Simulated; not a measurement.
**C8H14O3Ti: single points with varied inputs**

Aim: run C8H14O3Ti under a spread of inputs, and see what each costs and gives.

Method: the settings change from run to run; program: unnamed code, Gaussian basis.

### 1 The geometry

The structure was relaxed beforehand with PBE0-D4 in a triple-zeta def2 set.

SMILES `C[O][Ti]1234([O]C)([O]C)[C@H]5[C@@H]1[C@@H]2[C@@H]3[C@H]54`, 26 atoms, charge 0, spin multiplicity 1.

Atoms are counted from 1 here; the program's logs count them from 0.

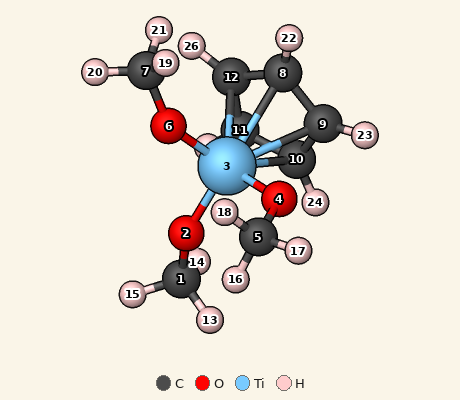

The geometry (carbon dark grey, oxygen red, titanium blue, hydrogen pink); atoms are numbered from 1 in the order of the file.

### 2 revPBE0/STO-3G

Set apart from the defaults: charge +1, multiplicity 2, restricted open-shell orbitals, atoms shaken by 0.03 Å, a point charge of 1.00 e beside it, D3(BJ) with three-body dispersion, the search for lower states set to light.

in.yaml

```yaml
crystal:
  periodic: [false, false, false]
  atoms:
    - {symbol: C, position_ang: [-2.479753, -0.527204, 1.787812]}
    - {symbol: O, position_ang: [-1.280639, 0.049863, 1.311834]}
    - {symbol: Ti, position_ang: [0.064241, 0.015887, 0.103418]}
    - {symbol: O, position_ang: [1.384233, -0.857422, 1.076826]}
    - {symbol: C, position_ang: [1.909746, -0.529689, 2.267711]}
    - {symbol: O, position_ang: [0.668943, 1.685446, 0.076830]}
    - {symbol: C, position_ang: [1.263223, 2.710403, -0.609511]}
    - {symbol: C, position_ang: [0.695944, -0.465295, -2.071551]}
    - {symbol: C, position_ang: [0.491312, -1.689636, -1.496798]}
    - {symbol: C, position_ang: [-0.882614, -1.765304, -1.133687]}
    - {symbol: C, position_ang: [-1.560079, -0.619209, -1.602015]}
    - {symbol: C, position_ang: [-0.552120, 0.237299, -2.172961]}
    - {symbol: H, position_ang: [-2.204256, -1.310230, 2.512300]}
    - {symbol: H, position_ang: [-3.057602, -0.970925, 0.926425]}
    - {symbol: H, position_ang: [-3.091823, 0.282478, 2.332036]}
    - {symbol: H, position_ang: [1.076101, -0.516834, 3.002428]}
    - {symbol: H, position_ang: [2.637691, -1.206846, 2.553752]}
    - {symbol: H, position_ang: [2.286694, 0.572051, 2.192894]}
    - {symbol: H, position_ang: [2.332282, 2.754591, -0.440209]}
    - {symbol: H, position_ang: [0.909615, 3.728754, -0.291349]}
    - {symbol: H, position_ang: [1.094487, 2.626715, -1.643606]}
    - {symbol: H, position_ang: [1.634804, -0.078561, -2.549657]}
    - {symbol: H, position_ang: [1.241905, -2.422513, -1.218502]}
    - {symbol: H, position_ang: [-1.324889, -2.555116, -0.625753]}
    - {symbol: H, position_ang: [-2.601711, -0.378086, -1.426526]}
    - {symbol: H, position_ang: [-0.783511, 1.207924, -2.651823]}
basis:
  gaussian: {orbitals: STO-3G, point_charges: [{charge: 1.00, position_ang: [7.187, -0.583, 0.151]}]}
total_charge: 1
magnetization: {spin_polarized: false, initial_magnetization: 1}
hamiltonian: {xc: {name: revPBE0}, dispersion: d3bjatm}
scf: {lower_state_search: light}
output: {forces: true}
```

The run is started by

```bash
dft run in.yaml --threads 11 --pin off --events-out ev --progress --plain --max-ram 174080MiB --backend cpu
```

What it wrote:

```text
Functional definition: revPBE0
  name "revPBE0"
  cite "Zhang & Yang, Phys. Rev. Lett. 80, 890 (1998) doi:10.1103/PhysRevLett.80.890"
  cite "Adamo & Barone, J. Chem. Phys. 110, 6158 (1999) doi:10.1063/1.478522"
  cite "Perdew, Burke & Ernzerhof, Phys. Rev. Lett. 77, 3865 (1996) doi:10.1103/PhysRevLett.77.3865"
  parameter a = 0.25
  parameter kappa = 1.245
  parameter beta = 0.06672455060314922
  exchange = (1 - a)*pbe_x(kappa = kappa, mu = beta*pi^2/3) + a*exact_x
  correlation = pbe_c(beta = beta)
1246 factors; integrals over basis functions are off by at most 6.8e-5 eV
mean field evaluation 1: about -37342.2350 eV, gradient 4.0e1 eV
mean field evaluation 2: about -37342.1370 eV, gradient 4.0e1 eV
mean field evaluation 4: about -37345.8804 eV, gradient 2.7e1 eV
mean field evaluation 8: about -37348.1707 eV, gradient 4.6e0 eV
mean field evaluation 16: about -37348.2515 eV, gradient 2.9e-1 eV
mean field evaluation 32: about -37348.1535 eV, gradient 4.6e-1 eV
mean field evaluation 64: about -37320.0532 eV, gradient 4.4e1 eV
mean field -37348.25314522 eV, -1372.5229875315 hartree, gradient 1.1e-5 eV, S^2 0.750000; 7 other end points of the search recorded, 0 dependent functions left out
the calculation of the forces begins
reference -37348.25318385 eV, -1372.5229889512 hartree; 54, 53 occupied and 33, 34 virtual orbitals, 1246 factors
Total energy: -37349.81951940 eV, -1372.5805507209 hartree
Atom 0 at    -2.479753    -0.527204     1.787812 Å, force    -1.778327     0.771244     0.110968 eV/Å
Atom 1 at    -1.280639     0.049863     1.311834 Å, force     2.372893     0.595240    -1.177500 eV/Å
Atom 2 at     0.064241     0.015887     0.103418 Å, force    -1.529980     0.614892    -1.804022 eV/Å
Atom 3 at     1.384233    -0.857422     1.076826 Å, force    -2.457475    -1.432585    -4.889634 eV/Å
Atom 4 at     1.909746    -0.529689     2.267711 Å, force    -0.608893     5.462225     2.694814 eV/Å
Atom 5 at     0.668943     1.685446     0.076830 Å, force    -1.708824    -3.735907     2.062048 eV/Å
Atom 6 at     1.263223     2.710403    -0.609511 Å, force     0.593440     3.311604     0.765124 eV/Å
Atom 7 at     0.695944    -0.465295    -2.071551 Å, force     2.182663     3.741903    -2.547926 eV/Å
Atom 8 at     0.491312    -1.689636    -1.496798 Å, force    -0.323006    -2.183065     1.996618 eV/Å
Atom 9 at    -0.882614    -1.765304    -1.133687 Å, force     0.861725     0.590759    -0.035734 eV/Å
Atom 10 at    -1.560079    -0.619209    -1.602015 Å, force     1.123195     1.427503     0.260248 eV/Å
Atom 11 at    -0.552120     0.237299    -2.172961 Å, force    -1.308368     0.369992     0.261556 eV/Å
Atom 12 at    -2.204256    -1.310230     2.512300 Å, force    -0.115589    -0.419340     0.339891 eV/Å
Atom 13 at    -3.057602    -0.970925     0.926425 Å, force     0.145774     0.199843     0.740514 eV/Å
Atom 14 at    -3.091823     0.282478     2.332036 Å, force     0.628416    -1.110078    -0.718360 eV/Å
Atom 15 at     1.076101    -0.516834     3.002428 Å, force     0.257959     0.024003     0.603496 eV/Å
Atom 16 at     2.637691    -1.206846     2.553752 Å, force     2.753452    -2.122001     1.268675 eV/Å
Atom 17 at     2.286694     0.572051     2.192894 Å, force    -0.129118    -1.738764     0.712472 eV/Å
Atom 18 at     2.332282     2.754591    -0.440209 Å, force     1.235531    -0.299465     0.222747 eV/Å
Atom 19 at     0.909615     3.728754    -0.291349 Å, force    -0.254989    -0.572925     0.037381 eV/Å
Atom 20 at     1.094487     2.626715    -1.643606 Å, force    -0.359187    -0.158914    -2.701705 eV/Å
Atom 21 at     1.634804    -0.078561    -2.549657 Å, force    -0.811328    -0.467411     0.678604 eV/Å
Atom 22 at     1.241905    -2.422513    -1.218502 Å, force     0.255681    -0.341766    -0.160949 eV/Å
Atom 23 at    -1.324889    -2.555116    -0.625753 Å, force    -1.179453    -2.226985     1.244085 eV/Å
Atom 24 at    -2.601711    -0.378086    -1.426526 Å, force    -0.562449     0.100831    -0.163742 eV/Å
Atom 25 at    -0.783511     1.207924    -2.651823 Å, force     0.465271    -0.369577     0.219127 eV/Å
Dipole moment:    -0.182142     0.153611     0.551309 e Å
```

Run time: 8 s. Hardware: 11 threads of AMD EPYC 7R13, shared host.

Largest force 6.121 eV/Å.

### 3 B2PLYP/STO-3G

in.yaml

```yaml
crystal:
  periodic: [false, false, false]
  atoms:
    - {symbol: C, position_ang: [-2.453225, -0.512586, 1.774810]}
    - {symbol: O, position_ang: [-1.276511, 0.045678, 1.305770]}
    - {symbol: Ti, position_ang: [0.065739, 0.007411, 0.108795]}
    - {symbol: O, position_ang: [1.403415, -0.874615, 0.994862]}
    - {symbol: C, position_ang: [1.876387, -0.482352, 2.250966]}
    - {symbol: O, position_ang: [0.642723, 1.710085, 0.063234]}
    - {symbol: C, position_ang: [1.267354, 2.729347, -0.634379]}
    - {symbol: C, position_ang: [0.682082, -0.454258, -2.144039]}
    - {symbol: C, position_ang: [0.481673, -1.696195, -1.512482]}
    - {symbol: C, position_ang: [-0.873898, -1.786166, -1.144142]}
    - {symbol: C, position_ang: [-1.519636, -0.602341, -1.567258]}
    - {symbol: C, position_ang: [-0.559758, 0.219225, -2.184274]}
    - {symbol: H, position_ang: [-2.245555, -1.305132, 2.503770]}
    - {symbol: H, position_ang: [-3.046825, -0.949278, 0.960486]}
    - {symbol: H, position_ang: [-3.063840, 0.252885, 2.267071]}
    - {symbol: H, position_ang: [1.079427, -0.506470, 3.005484]}
    - {symbol: H, position_ang: [2.672795, -1.164013, 2.569563]}
    - {symbol: H, position_ang: [2.284017, 0.536594, 2.226216]}
    - {symbol: H, position_ang: [2.348615, 2.720693, -0.451510]}
    - {symbol: H, position_ang: [0.874570, 3.701471, -0.314964]}
    - {symbol: H, position_ang: [1.106927, 2.636572, -1.716912]}
    - {symbol: H, position_ang: [1.625596, -0.070756, -2.503908]}
    - {symbol: H, position_ang: [1.250412, -2.413295, -1.271450]}
    - {symbol: H, position_ang: [-1.331317, -2.601786, -0.603473]}
    - {symbol: H, position_ang: [-2.557291, -0.350702, -1.405047]}
    - {symbol: H, position_ang: [-0.733885, 1.209986, -2.577198]}
basis:
  gaussian: {orbitals: STO-3G}
hamiltonian: {xc: {name: B2PLYP}}
```

Same command.

What it wrote:

```text
Functional definition: B2PLYP
  name "B2PLYP"
  cite "Grimme, J. Chem. Phys. 124, 034108 (2006) doi:10.1063/1.2148954"
  cite "Becke, Phys. Rev. A 38, 3098 (1988) doi:10.1103/PhysRevA.38.3098"
  cite "Lee, Yang & Parr, Phys. Rev. B 37, 785 (1988) doi:10.1103/PhysRevB.37.785"
  parameter a = 0.53
  parameter c = 0.27
  exchange = (1 - a)*b88_x + a*exact_x
  correlation = (1 - c)*lyp_c + c*(mp2_os + mp2_ss)
1249 factors; integrals over basis functions are off by at most 6.7e-5 eV
mean field evaluation 1: about -37322.6456 eV, gradient 3.8e1 eV
mean field evaluation 2: about -37322.7946 eV, gradient 3.8e1 eV
mean field evaluation 4: about -37327.1924 eV, gradient 4.9e0 eV
mean field evaluation 8: about -37327.2655 eV, gradient 6.7e-2 eV
mean field evaluation 16: about -37327.2655 eV, gradient 5.2e-6 eV
mean field -37327.26547882 eV, -1371.7517050174 hartree, gradient 5.4e-6 eV, S^2 0.000000; 0 other end points of the search recorded, 0 dependent functions left out
16 core orbitals not correlated: weight in the atoms' cores, before any rotation towards them, 1.000 or more for the frozen orbitals, at most 0.000 for the correlated occupied ones
reference -37327.26567377 eV, -1371.7517121818 hartree; 38, 38 occupied and 33, 33 virtual orbitals, 1249 factors
second order -24.73569373 eV of doubles, -0.00000000 eV of singles
Total energy: -37333.94431108 eV, -1371.9971475758 hartree
```

It took 1.5 s on 11 threads of AMD EPYC 7R13, shared host.

### 4 HSE06/def2-SVP

Set apart from the defaults: charge +1, multiplicity 2, density fitting with def2-universal-jkfit.

in.yaml, as its differences from that of step 3:

```diff
@@ -30,3 +30,5 @@
 basis:
-  gaussian: {orbitals: STO-3G}
-hamiltonian: {xc: {name: B2PLYP}}
+  gaussian: {orbitals: def2-SVP, fitting: {mean_field: def2-universal-jkfit}}
+total_charge: 1
+magnetization: {spin_polarized: true, initial_magnetization: 1}
+hamiltonian: {xc: {name: HSE06}}
```

Launched as before.

What it wrote:

```text
Functional definition: HSE06
  name "HSE06"
  cite "Heyd, Scuseria & Ernzerhof, J. Chem. Phys. 118, 8207 (2003) doi:10.1063/1.1564060"
  cite "Krukau, Vydrov, Izmaylov & Scuseria, J. Chem. Phys. 125, 224106 (2006) doi:10.1063/1.2404663"
  cite "Heyd & Scuseria, J. Chem. Phys. 120, 7274 (2004) doi:10.1063/1.1668634"
  cite "Ernzerhof & Perdew, J. Chem. Phys. 109, 3313 (1998) doi:10.1063/1.476928"
  cite "Perdew, Burke & Ernzerhof, Phys. Rev. Lett. 77, 3865 (1996) doi:10.1103/PhysRevLett.77.3865"
  parent pbe
  parameter a = 0.25
  parameter omega = 0.11/bohr
  # The whole range is PBE's own exchange, as in plane waves. The composition of these papers is wPBEh.
  exchange = pbe_x - a*pbe_x_sr(omega) + a*exact_x_sr(omega)
  correlation = pbe_c
1347 factors; integrals over basis functions are off by at most 2.4e-1 eV
1347 factors; integrals over basis functions are off by at most 1.8e-7 eV
mean field evaluation 1: about -37713.6220 eV, gradient 7.6e1 eV
mean field evaluation 2: about -37306.4111 eV, gradient 3.2e2 eV
mean field evaluation 4: about -37723.9257 eV, gradient 6.2e1 eV
mean field evaluation 8: about -37739.2762 eV, gradient 1.8e0 eV
mean field evaluation 16: about -37739.2979 eV, gradient 1.3e-2 eV
mean field evaluation 32: about -37739.2979 eV, gradient 1.1e-4 eV
mean field evaluation 64: about -37739.2822 eV, gradient 1.1e0 eV
mean field evaluation 96: about -37739.2915 eV, gradient 7.7e-2 eV
mean field -37739.29790770 eV, -1386.8936174930 hartree, gradient 9.8e-6 eV, S^2 0.769072; 10 other end points of the search recorded, 0 dependent functions left out
reference -37739.29798637 eV, -1386.8936203841 hartree; 54, 53 occupied and 201, 202 virtual orbitals, 1347 factors
Total energy: -37739.29798637 eV, -1386.8936203841 hartree
```

It took 49 s on 11 threads of AMD EPYC 7R13, shared host; peak memory 2.3 GiB.

⟨S²⟩ 0.769.

### 5 r2SCAN50/cc-pVTZ-DK

Set apart from the defaults: atoms shaken by 0.08 Å, high accuracy.

in.yaml

```yaml
crystal:
  periodic: [false, false, false]
  atoms:
    - {symbol: C, position_ang: [-2.418715, -0.490690, 1.720451]}
    - {symbol: O, position_ang: [-1.200890, 0.060231, 1.292134]}
    - {symbol: Ti, position_ang: [-0.008265, 0.141315, 0.197726]}
    - {symbol: O, position_ang: [1.496305, -1.037775, 1.018987]}
    - {symbol: C, position_ang: [1.950260, -0.647555, 2.146367]}
    - {symbol: O, position_ang: [0.639453, 1.715585, 0.073623]}
    - {symbol: C, position_ang: [1.359528, 2.748022, -0.631742]}
    - {symbol: C, position_ang: [0.794937, -0.413014, -2.027035]}
    - {symbol: C, position_ang: [0.413557, -1.644306, -1.506207]}
    - {symbol: C, position_ang: [-0.795684, -1.763010, -1.172175]}
    - {symbol: C, position_ang: [-1.522261, -0.704064, -1.563077]}
    - {symbol: C, position_ang: [-0.610098, 0.180460, -2.143055]}
    - {symbol: H, position_ang: [-2.224678, -1.280503, 2.534415]}
    - {symbol: H, position_ang: [-3.009039, -0.813727, 1.031626]}
    - {symbol: H, position_ang: [-3.073342, 0.201117, 2.216019]}
    - {symbol: H, position_ang: [1.165093, -0.434665, 3.112210]}
    - {symbol: H, position_ang: [2.759212, -1.237746, 2.624734]}
    - {symbol: H, position_ang: [2.227383, 0.568687, 2.296894]}
    - {symbol: H, position_ang: [2.349892, 2.866203, -0.380958]}
    - {symbol: H, position_ang: [0.952745, 3.620284, -0.234993]}
    - {symbol: H, position_ang: [1.066894, 2.618452, -1.739387]}
    - {symbol: H, position_ang: [1.698663, -0.132620, -2.456991]}
    - {symbol: H, position_ang: [1.164087, -2.331155, -1.266188]}
    - {symbol: H, position_ang: [-1.322677, -2.495672, -0.679059]}
    - {symbol: H, position_ang: [-2.578919, -0.262454, -1.474040]}
    - {symbol: H, position_ang: [-0.695880, 1.160095, -2.604462]}
basis:
  gaussian: {orbitals: cc-pVTZ-DK}
hamiltonian: {xc: {name: r2SCAN50}}
accuracy: high
output: {forces: true}
```

The run is started by

```bash
dft run in.yaml --threads 11 --pin off --events-out ev --progress --plain --max-ram 174080MiB --backend cuda --devices 0, --max-vram 75GiB
```

What it wrote:

```text
Functional definition: r2SCAN50
  name "r2SCAN50"
  cite "Bursch, Neugebauer, Ehlert & Grimme, J. Chem. Phys. 156, 134105 (2022) doi:10.1063/5.0086040"
  cite "Furness, Kaplan, Ning, Perdew & Sun, J. Phys. Chem. Lett. 11, 8208 (2020) doi:10.1021/acs.jpclett.0c02405"
  cite "Furness, Kaplan, Ning, Perdew & Sun, J. Phys. Chem. Lett. 11, 9248 (2020) doi:10.1021/acs.jpclett.0c03077"
  parent r2scan
  parameter a = 0.5
  parameter k0 = 0.174
  parameter k1 = 0.065
  parameter a1 = 4.9479
  exchange = (1 - a)*r2scan_x(k0 = k0, k1 = k1, a1 = a1) + a*exact_x
  correlation = r2scan_c
11092 factors; integrals over basis functions are off by at most 9.3e-8 eV
mean field evaluation 1: about -37879.5830 eV, gradient 9.5e1 eV
mean field evaluation 2: about -37818.5466 eV, gradient 2.4e2 eV
mean field evaluation 4: about -37896.6832 eV, gradient 1.5e1 eV
mean field evaluation 8: about -37897.4641 eV, gradient 1.5e0 eV
mean field evaluation 16: about -37897.4688 eV, gradient 8.4e-4 eV
mean field evaluation 32: about -37897.4688 eV, gradient 4.4e-8 eV
mean field -37897.46879268 eV, -1392.7062903039 hartree, gradient 4.4e-8 eV, S^2 0.000000; 0 other end points of the search recorded, 0 dependent functions left out
the calculation of the forces begins
reference -37897.46879403 eV, -1392.7062903537 hartree; 54, 54 occupied and 540, 540 virtual orbitals, 11092 factors
Total energy: -37897.46879403 eV, -1392.7062903537 hartree
Relativity: scalar
Atom 0 at    -2.418715    -0.490690     1.720451 Å, force     3.562204     0.807766     6.278190 eV/Å
Atom 1 at    -1.200890     0.060231     1.292134 Å, force    -5.649439    -0.400593     3.899953 eV/Å
Atom 2 at    -0.008265     0.141315     0.197726 Å, force     5.993992    -3.900092    -4.947890 eV/Å
Atom 3 at     1.496305    -1.037775     1.018987 Å, force    -2.868131     0.634128    -3.308235 eV/Å
Atom 4 at     1.950260    -0.647555     2.146367 Å, force     0.071812     5.017959     6.818972 eV/Å
Atom 5 at     0.639453     1.715585     0.073623 Å, force     1.943656     2.476617    -0.292671 eV/Å
Atom 6 at     1.359528     2.748022    -0.631742 Å, force    -4.065710    -1.975386    -1.303618 eV/Å
Atom 7 at     0.794937    -0.413014    -2.027035 Å, force    -6.484467     0.195825    -0.088188 eV/Å
Atom 8 at     0.413557    -1.644306    -1.506207 Å, force     9.204046     0.121524    -0.890196 eV/Å
Atom 9 at    -0.795684    -1.763010    -1.172175 Å, force    -7.099281    -2.021981     2.536889 eV/Å
Atom 10 at    -1.522261    -0.704064    -1.563077 Å, force    -2.380052     6.075908    -1.448638 eV/Å
Atom 11 at    -0.610098     0.180460    -2.143055 Å, force     4.119029     1.091524    -0.407878 eV/Å
Atom 12 at    -2.224678    -1.280503     2.534415 Å, force    -0.164924     1.082783    -1.702455 eV/Å
Atom 13 at    -3.009039    -0.813727     1.031626 Å, force    -2.703802    -2.535730    -4.861619 eV/Å
Atom 14 at    -3.073342     0.201117     2.216019 Å, force     0.429339     0.995712     0.393099 eV/Å
Atom 15 at     1.165093    -0.434665     3.112210 Å, force     1.066692    -1.609249    -2.248470 eV/Å
Atom 16 at     2.759212    -1.237746     2.624734 Å, force    -0.403459     0.356975    -0.680556 eV/Å
Atom 17 at     2.227383     0.568687     2.296894 Å, force     0.342660    -2.788782    -1.254057 eV/Å
Atom 18 at     2.349892     2.866203    -0.380958 Å, force     2.342311    -0.984106     0.081757 eV/Å
Atom 19 at     0.952745     3.620284    -0.234993 Å, force    -0.993488     1.681076    -0.006143 eV/Å
Atom 20 at     1.066894     2.618452    -1.739387 Å, force     1.174408     0.490781     1.905318 eV/Å
Atom 21 at     1.698663    -0.132620    -2.456991 Å, force     0.993049     0.549866    -0.302871 eV/Å
Atom 22 at     1.164087    -2.331155    -1.266188 Å, force     0.634955    -1.026732     0.353493 eV/Å
Atom 23 at    -1.322677    -2.495672    -0.679059 Å, force    -0.097816    -2.007632     0.952635 eV/Å
Atom 24 at    -2.578919    -0.262454    -1.474040 Å, force     1.768569    -1.903780     0.155186 eV/Å
Atom 25 at    -0.695880     1.160095    -2.604462 Å, force    -0.736153    -0.424382     0.367992 eV/Å
Dipole moment:    -0.667621     0.385149    -0.335050 e Å
```

It took 22 s on 1 × H100 with 11 threads of AMD EPYC 7R13, shared host; peak host memory 3.4 GiB.

Largest force 9.248 eV/Å, dipole 4.04 D.

(Part 1 of 2 ends here.)
